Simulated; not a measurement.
# YbFeSi (P4/nmm): the equilibrium volume, part 3 of 3

Aim: the volume at which the pressure of YbFeSi (P4/nmm) vanishes.

DFT PBEsol, scalar-relativistic, plane waves, PAW. Earlier steps stand in the parts before.

## Step 4: Full relaxation once more, on the mesh of the new cell

Input file input.yaml:

```yaml
crystal:
  lattice:
    - [3.9996077321, 0.0, 0.0]
    - [0.0, 3.9996077321, 0.0]
    - [0.0, 0.0, 6.2996865904]
  atoms:
    - { symbol: Fe, position: [0.0, 0.0, 0.0] }
    - { symbol: Fe, position: [0.5, 0.5, 0.0] }
    - { symbol: Si, position: [0.0, 0.5, 0.8237508494] }
    - { symbol: Si, position: [0.5, 0.0, 0.1762491506] }
    - { symbol: Yb, position: [0.0, 0.5, 0.3235592076] }
    - { symbol: Yb, position: [0.5, 0.0, 0.6764407924] }
basis:
  ecutwfc: 420
kpoints:
  mp_grid: { grid: [8, 8, 6] }
hamiltonian:
  xc: pbesol
scf:
  occupations: { method: gaussian, width: 0.05 }
output:
  forces: true
  stress: true
  eigenvalues: true
relax:
  adjacent_minimum: "off"
  f_tol: 0.005
  max_steps: 80
  cell: { stress_tol: 0.05 }
```

On the command line:

```sh
$ dft run input.yaml --threads 8 --pin off --max-ram 14336MiB --backend cpu --events-out ev --progress --plain --runs-dir out
```

Log, shortened:

```text
Warning: RAYON_NUM_THREADS=8 ignored (pool sized by the plan → 8); use --threads N
[...]
Pseudopotentials: kind: paw
Pseudopotential: Fe, paw, valence charge 16, recommended cutoff 420 eV (normal), Fe.paw
Pseudopotential: Si, paw, valence charge 4, recommended cutoff 420 eV (normal), Si.paw
Pseudopotential: Yb, paw, valence charge 24, recommended cutoff 420 eV (normal), Yb.paw
Functional definition: PBEsol
[...]
Crystal: 6 atoms, lattice volume = 100.775 Å³
[...]
  cell:  # Å, volume = 100.7752 Å³
    - [3.9996077321, 0.0, 0.0]
    - [0.0, 3.9996077321, 0.0]
    - [0.0, 0.0, 6.2996865904]
  atoms:
    - { symbol: Fe, position: [0.0, 0.0, 0.0] }
    - { symbol: Fe, position: [0.5, 0.5, 0.0] }
    - { symbol: Si, position: [0.0, 0.5, 0.8237508494000001] }
    - { symbol: Si, position: [0.5, 0.0, 0.1762491506] }
    - { symbol: Yb, position: [0.0, 0.5, 0.3235592076] }
    - { symbol: Yb, position: [0.5, 0.0, 0.6764407924] }
```

Wall time 6.8 s (8 threads of Arm Neoverse V2, shared host); peak memory 0.72 GiB.

Relaxation path:

```csv
step,energy from step 1 (meV/atom),largest force component (eV/Å),pressure (GPa),volume (Å³/atom)
1,0.0,0.001,0.00,16.796
2,0.0,0.001,0.00,16.796
```

Step 1 is the start. Step 2 repeats the geometry before it on a plane-wave basis chosen anew for the final cell, which leaves the energy as it was. The run keeps the 16 symmetry operations that it found, so it can't reach a distortion that breaks them.

This gives: volume 16.796 Å³/atom, pressure 0.00 GPa, no gap.

## Step 5: The volume search in one table

```csv
step,level,mesh,relaxed,volume (Å³/atom),pressure (GPa)
2,PBEsol,4×4×4,nothing,18.373,-7.13
3,PBEsol,8×8×6,all,16.796,0.00
4,PBEsol,8×8×6,all,16.796,0.00
```

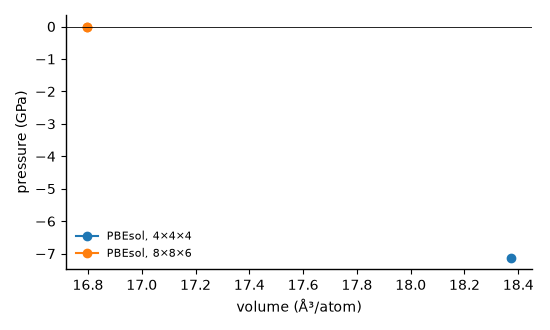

Pressure against volume, run by run.

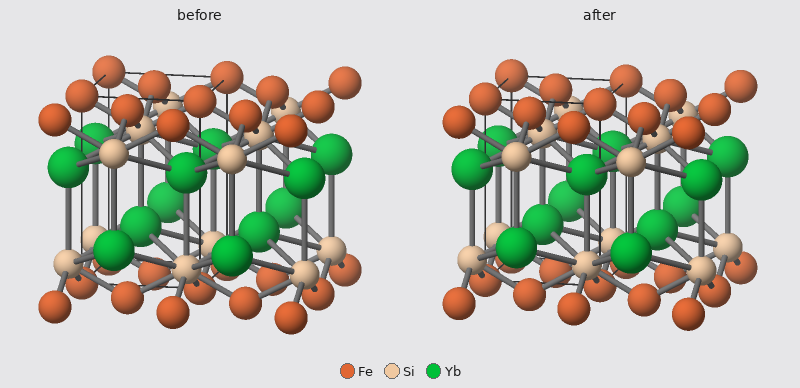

The structure before (left) and after (right), at one scale.

The cell before and after:

| cell as typed | before | after | change |
| --- | --- | --- | --- |
| a (Å) | 4.120 | 4.000 | -2.9 % |
| b (Å) | 4.120 | 4.000 | -2.9 % |
| c (Å) | 6.496 | 6.300 | -3.0 % |
| volume (Å³/atom) | 18.373 | 16.796 | -8.6 % |
| shortest distance (Å) | 2.328 | 2.287 | -1.7 % |
| space group | P4/nmm | P4/nmm | same |

## Step 6: Outcome

The summary covers parts 1 to 3. Changes of volume or cell count from the first structure of part 1.

| quantity | value |
| --- | --- |
| volume | 16.796 Å³/atom |
| pressure | 0.00 GPa |
| conventional cell | a = 4.000 Å, b = 4.000 Å, c = 6.300 Å, α = 90.00°, β = 90.00°, γ = 90.00° |
| gap on the mesh | none (metal) |

**Reading.** From the first run shown, the volume went from 18.37 to 16.80 Å³/atom (-8.6 %) in 3 runs, where the pressure is zero within 0.01 GPa. Spin polarisation wasn't allowed in this run. No U acts on the 4f shell, so its levels can lie too near the Fermi level. Spin–orbit coupling is left out, though the cell holds Yb; it splits the 4f levels.
